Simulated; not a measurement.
# SiF2 (triplet): one geometry, many settings at a displaced geometry (v1)

Aim: run SiF2 (triplet) at one geometry under a spread of methods and options, and see what each costs and gives.

The runs use an electronic-structure code, Gaussian basis; the settings change from run to run.

37 further runs of the same task are left out: 9 for a known fault of the program, 11 that didn't finish, 17 set aside as unsound or not needed. Runs told in other sessions of the task aren't counted.

## Step 1: What is computed

The geometry is a PBE0/def2-TZVP stationary point (not a proven minimum) with its atoms shifted at random (size 0.040 Å).

3 atoms, charge 0, spin multiplicity 3.

Atoms are counted from 1 here; the program's logs count them from 0.

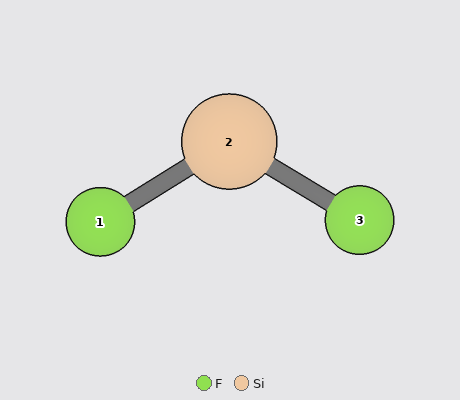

The structure; fluorine green, silicon light orange; atoms are numbered from 1 in the order of the file.

As a file:

```xyz
3
charge 0, multiplicity 3
F    -0.0132   -0.3768    1.3577
Si   -0.0140    0.4806    0.0090
F     0.0339   -0.3337   -1.3711
```

## Step 2: HF (ROHF)/cc-pVDZ

in.yaml

```yaml
crystal:
  periodic: [false, false, false]
  atoms:
    - {symbol: F, position_ang: [-0.013196, -0.376830, 1.357705]}
    - {symbol: Si, position_ang: [-0.014029, 0.480612, 0.009045]}
    - {symbol: F, position_ang: [0.033935, -0.333662, -1.371076]}
basis:
  gaussian: {orbitals: cc-pVDZ, fitting: {mean_field: def2-universal-jkfit}}
magnetization: {spin_polarized: false, initial_magnetization: 2}
hamiltonian: {xc: hf}
output: {forces: true, orbitals: {seedname: orbitals}}
```

Run with:

```
$ dft run in.yaml --threads 1 --pin off --events-out ev --progress --plain --max-ram 2393MiB
```

What it wrote:

```text
Functional definition: HF
  name "HF"
  cite "Fock, Z. Phys. 61, 126 (1930) doi:10.1007/BF01340294"
  parent pbe
  exchange = exact_x
  correlation = 0
282 factors; integrals over basis functions are off by at most 1.9e-1 eV
mean field evaluation 1: about -13271.6032 eV, gradient 2.9e1 eV
mean field evaluation 2: about -13273.0976 eV, gradient 2.0e1 eV
mean field evaluation 4: about -13273.8796 eV, gradient 5.2e-1 eV
mean field evaluation 8: about -13224.3017 eV, gradient 1.3e2 eV
mean field -13273.88156440 eV, -487.8061501315 hartree, gradient 1.5e-5 eV, S^2 2.000000; 0 other end points of the search recorded, 0 dependent functions left out
the calculation of the forces begins
reference -13273.88156440 eV, -487.8061501315 hartree; 17, 15 occupied and 29, 31 virtual orbitals, 282 factors
Total energy: -13273.88156440 eV, -487.8061501315 hartree
Atom 0 at    -0.013196    -0.376830     1.357705 Å, force     0.007960    -0.841471     0.920646 eV/Å
Atom 1 at    -0.014029     0.480612     0.009045 Å, force    -0.042147     1.549537    -0.144792 eV/Å
Atom 2 at     0.033935    -0.333662    -1.371076 Å, force     0.034187    -0.708065    -0.775854 eV/Å
Dipole moment:    -0.011656     0.397281     0.010813 e Å
```

It took 0.42 s on 1 thread of Arm Neoverse V1, shared host.

## Step 3: HF (ROHF)/def2-mTZVP

Edit in.yaml of step 2 so:

```diff
@@ -7,5 +7,6 @@
 basis:
-  gaussian: {orbitals: cc-pVDZ, fitting: {mean_field: def2-universal-jkfit}}
+  gaussian: {orbitals: def2-mTZVP}
 magnetization: {spin_polarized: false, initial_magnetization: 2}
 hamiltonian: {xc: hf}
+scf: {lower_state_search: off}
 output: {forces: true, orbitals: {seedname: orbitals}}
```

The command is unchanged.

What it wrote:

```text
Functional definition: HF
  name "HF"
  cite "Fock, Z. Phys. 61, 126 (1930) doi:10.1007/BF01340294"
  parent pbe
  exchange = exact_x
  correlation = 0
these checks for a lower state are left out or cut short: stability, starts, cluster_reference, orbital_swaps, neighbouring_geometries, increment
474 factors; integrals over basis functions are off by at most 1.1e-3 eV
mean field evaluation 1: about -13274.1141 eV, gradient 3.3e1 eV
mean field evaluation 2: about -13274.1168 eV, gradient 3.3e1 eV
mean field evaluation 4: about -13276.5404 eV, gradient 2.4e0 eV
mean field evaluation 8: about -13276.5754 eV, gradient 1.3e-1 eV
mean field -13276.57553195 eV, -487.9051516131 hartree, gradient 4.8e-6 eV, S^2 2.000000; 0 other end points of the search recorded, 0 dependent functions left out
the calculation of the forces begins
reference -13276.57553195 eV, -487.9051516131 hartree; 17, 15 occupied and 43, 45 virtual orbitals, 474 factors
Total energy: -13276.57553195 eV, -487.9051516131 hartree
Atom 0 at    -0.013196    -0.376830     1.357705 Å, force     0.006813     0.193266    -0.698870 eV/Å
Atom 1 at    -0.014029     0.480612     0.009045 Å, force     0.015450    -0.446071    -0.145431 eV/Å
Atom 2 at     0.033935    -0.333662    -1.371076 Å, force    -0.022263     0.252805     0.844301 eV/Å
Dipole moment:    -0.012675     0.431792     0.012162 e Å
Checks for a lower state left out: stability, starts, cluster_reference, orbital_swaps, neighbouring_geometries, increment
```

It took 0.57 s on 1 thread of Arm Neoverse V1, shared host.

## Step 4: CCSD on UHF/cc-pVDZ

in.yaml

```yaml
crystal:
  periodic: [false, false, false]
  atoms:
    - {symbol: F, position_ang: [-0.013196, -0.376830, 1.357705]}
    - {symbol: Si, position_ang: [-0.014029, 0.480612, 0.009045]}
    - {symbol: F, position_ang: [0.033935, -0.333662, -1.371076]}
basis:
  gaussian: {orbitals: cc-pVDZ}
magnetization: {spin_polarized: true, initial_magnetization: 2}
correlation: {method: ccsd, electrons: outside_noble_gas, diis_vectors: 12}
accuracy: high
scf: {omitted_lower_state_checks: [cluster_reference]}
output: {forces: true}
```

Same command.

What it wrote:

```text
Functional definition: HF
  name "HF"
  cite "Fock, Z. Phys. 61, 126 (1930) doi:10.1007/BF01340294"
  parent pbe
  exchange = exact_x
  correlation = 0
these checks for a lower state are left out or cut short: cluster_reference
891 factors; integrals over basis functions are off by at most 3.1e-9 eV
mean field evaluation 1: about -13271.5853 eV, gradient 2.1e1 eV
mean field evaluation 2: about -13271.6395 eV, gradient 2.1e1 eV
mean field evaluation 4: about -13273.8099 eV, gradient 2.5e0 eV
mean field evaluation 8: about -13273.9206 eV, gradient 1.4e-1 eV
mean field evaluation 16: about -13273.9210 eV, gradient 2.6e-7 eV
mean field -13273.92099304 eV, -487.8075991076 hartree, gradient 1.7e-8 eV, S^2 2.003012; 0 other end points of the search recorded, 0 dependent functions left out
7 core orbitals not correlated: weight in the atoms' cores, before any rotation towards them, 1.000 or more for the frozen orbitals, at most 0.000 for the correlated occupied ones
reference -13273.92099304 eV, -487.8075991076 hartree; 10, 8 occupied and 29, 31 virtual orbitals, 891 factors
second order -11.67419206 eV of doubles, -0.00000000 eV of singles
cycle   1  -11.53238621 eV  change    1.4e-1 eV  update   8.5e-2
cycle   2  -11.78761989 eV  change   -2.6e-1 eV  update   2.5e-2
cycle   3  -11.87124052 eV  change   -8.4e-2 eV  update   1.6e-2
cycle   4  -11.86546482 eV  change    5.8e-3 eV  update   4.3e-3
cycle   5  -11.86274194 eV  change    2.7e-3 eV  update   2.1e-3
cycle   6  -11.86388187 eV  change   -1.1e-3 eV  update   7.3e-4
cycle   7  -11.86411020 eV  change   -2.3e-4 eV  update   3.1e-4
cycle   8  -11.86406970 eV  change    4.0e-5 eV  update   1.1e-4
cycle   9  -11.86408754 eV  change   -1.8e-5 eV  update   4.7e-5
cycle  10  -11.86409032 eV  change   -2.8e-6 eV  update   1.5e-5
cycle  11  -11.86408725 eV  change    3.1e-6 eV  update   6.0e-6
cycle  12  -11.86408625 eV  change    1.0e-6 eV  update   1.6e-6
cycle  13  -11.86408619 eV  change    6.1e-8 eV  update   5.8e-7
cycle  14  -11.86408605 eV  change    1.4e-7 eV  update   2.0e-7
cycle  15  -11.86408619 eV  change   -1.4e-7 eV  update   1.0e-7
cycle  16  -11.86408617 eV  change    2.4e-8 eV  update   3.4e-8
cycle  17  -11.86408617 eV  change   -3.5e-9 eV  update   1.9e-8
cycle  18  -11.86408542 eV  change    7.5e-7 eV  update   7.1e-8
cycle  19  -11.86408544 eV  change   -2.0e-8 eV  update   1.9e-8
cycle  20  -11.86408542 eV  change    2.4e-8 eV  update   6.6e-9
cycle  21  -11.86408542 eV  change    1.8e-9 eV  update   2.7e-9
cycle  22  -11.86408542 eV  change  -1.7e-10 eV  update   1.3e-9
the calculation of the forces begins
Total energy: -13285.78507846 eV, -488.2435962049 hartree
Atom 0 at    -0.013196    -0.376830     1.357705 Å, force     0.004290    -1.166299     1.656396 eV/Å
Atom 1 at    -0.014029     0.480612     0.009045 Å, force    -0.060266     2.173019    -0.137599 eV/Å
Atom 2 at     0.033935    -0.333662    -1.371076 Å, force     0.055976    -1.006719    -1.518797 eV/Å
Dipole moment:    -0.009227     0.314304     0.008851 e Å
Checks for a lower state left out: cluster_reference
```

Run time: 13 s. Hardware: 1 thread of Arm Neoverse V1, shared host.

From the report: ⟨S²⟩ of the determinant 2.003 (pure triplet: 2.00); correlation -11.8641 eV; T1 0.017; largest double amplitude 0.03.

## Step 5: MP2 on ROHF/6-31G*

in.yaml

```yaml
crystal:
  periodic: [false, false, false]
  atoms:
    - {symbol: F, position_ang: [-0.013196, -0.376830, 1.357705]}
    - {symbol: Si, position_ang: [-0.014029, 0.480612, 0.009045]}
    - {symbol: F, position_ang: [0.033935, -0.333662, -1.371076]}
basis:
  gaussian: {orbitals: "6-31G*"}
magnetization: {spin_polarized: false, initial_magnetization: 2}
hamiltonian: {pseudopotentials: {relativity: none}}
correlation: {method: mp2, electrons: all}
```

Launched as before.

What it wrote:

```text
Functional definition: HF
  name "HF"
  cite "Fock, Z. Phys. 61, 126 (1930) doi:10.1007/BF01340294"
  parent pbe
  exchange = exact_x
  correlation = 0
417 factors; integrals over basis functions are off by at most 1.1e-3 eV
mean field evaluation 1: about -13271.2258 eV, gradient 3.0e1 eV
mean field evaluation 2: about -13271.2627 eV, gradient 3.0e1 eV
mean field evaluation 4: about -13273.4884 eV, gradient 2.3e0 eV
mean field evaluation 8: about -13273.5206 eV, gradient 1.2e-1 eV
mean field -13273.52069578 eV, -487.7928884543 hartree, gradient 2.2e-6 eV, S^2 2.000000; 0 other end points of the search recorded, 0 dependent functions left out
mean field evaluation 16: about -13271.2814 eV, gradient 2.1e1 eV
reference -13273.52069578 eV, -487.7928884543 hartree; 17, 15 occupied and 32, 34 virtual orbitals, 417 factors
second order -11.20302720 eV of doubles, -0.02362940 eV of singles
Total energy: -13284.74735238 eV, -488.2054604747 hartree
```

Wall time 0.45 s (1 thread of Arm Neoverse V1, shared host).

## Step 6: CCSD(T) on UHF/cc-pVDZ

in.yaml

```yaml
crystal:
  periodic: [false, false, false]
  atoms:
    - {symbol: F, position_ang: [-0.013196, -0.376830, 1.357705]}
    - {symbol: Si, position_ang: [-0.014029, 0.480612, 0.009045]}
    - {symbol: F, position_ang: [0.033935, -0.333662, -1.371076]}
basis:
  gaussian: {orbitals: cc-pVDZ}
magnetization: {spin_polarized: true, initial_magnetization: 2}
correlation: {method: ccsd_t, electrons: valence}
scf: {lower_state_search: light}
```

Same command.

What it wrote:

```text
Functional definition: HF
  name "HF"
  cite "Fock, Z. Phys. 61, 126 (1930) doi:10.1007/BF01340294"
  parent pbe
  exchange = exact_x
  correlation = 0
443 factors; integrals over basis functions are off by at most 5.8e-4 eV
mean field evaluation 1: about -13271.5774 eV, gradient 2.1e1 eV
mean field evaluation 2: about -13271.6415 eV, gradient 2.1e1 eV
mean field evaluation 4: about -13273.8068 eV, gradient 2.5e0 eV
mean field evaluation 8: about -13273.9204 eV, gradient 1.3e-1 eV
mean field evaluation 16: about -13273.9207 eV, gradient 1.2e-6 eV
mean field evaluation 32: about -13269.6901 eV, gradient 1.8e-1 eV
mean field -13273.92074703 eV, -487.8075900668 hartree, gradient 1.2e-6 eV, S^2 2.003012; 0 other end points of the search recorded, 0 dependent functions left out
7 core orbitals not correlated: weight in the atoms' cores, before any rotation towards them, 1.000 or more for the frozen orbitals, at most 0.000 for the correlated occupied ones
reference -13273.92074703 eV, -487.8075900668 hartree; 10, 8 occupied and 29, 31 virtual orbitals, 443 factors
second order -11.67416589 eV of doubles, -0.00000000 eV of singles
cycle   1  -11.53237354 eV  change    1.4e-1 eV  update   8.5e-2
cycle   2  -11.78760637 eV  change   -2.6e-1 eV  update   2.5e-2
cycle   3  -11.87122581 eV  change   -8.4e-2 eV  update   1.6e-2
cycle   4  -11.86545046 eV  change    5.8e-3 eV  update   4.3e-3
cycle   5  -11.86272734 eV  change    2.7e-3 eV  update   2.1e-3
cycle   6  -11.86386725 eV  change   -1.1e-3 eV  update   7.3e-4
cycle   7  -11.86409560 eV  change   -2.3e-4 eV  update   3.1e-4
cycle   8  -11.86405509 eV  change    4.1e-5 eV  update   1.1e-4
cycle   9  -11.86407289 eV  change   -1.8e-5 eV  update   4.7e-5
cycle  10  -11.86406523 eV  change    7.7e-6 eV  update   1.5e-5
perturbative correction -0.20530686 eV, -0.0075448881 hartree
Total energy: -13285.99011912 eV, -488.2511313103 hartree
```

Run time: 2.2 s. Hardware: 1 thread of Arm Neoverse V1, shared host.

From the report: ⟨S²⟩ of the determinant 2.003 (pure triplet: 2.00); correlation -12.0694 eV; T1 0.017; largest double amplitude 0.03.

(Continued in part 2 of 2.)
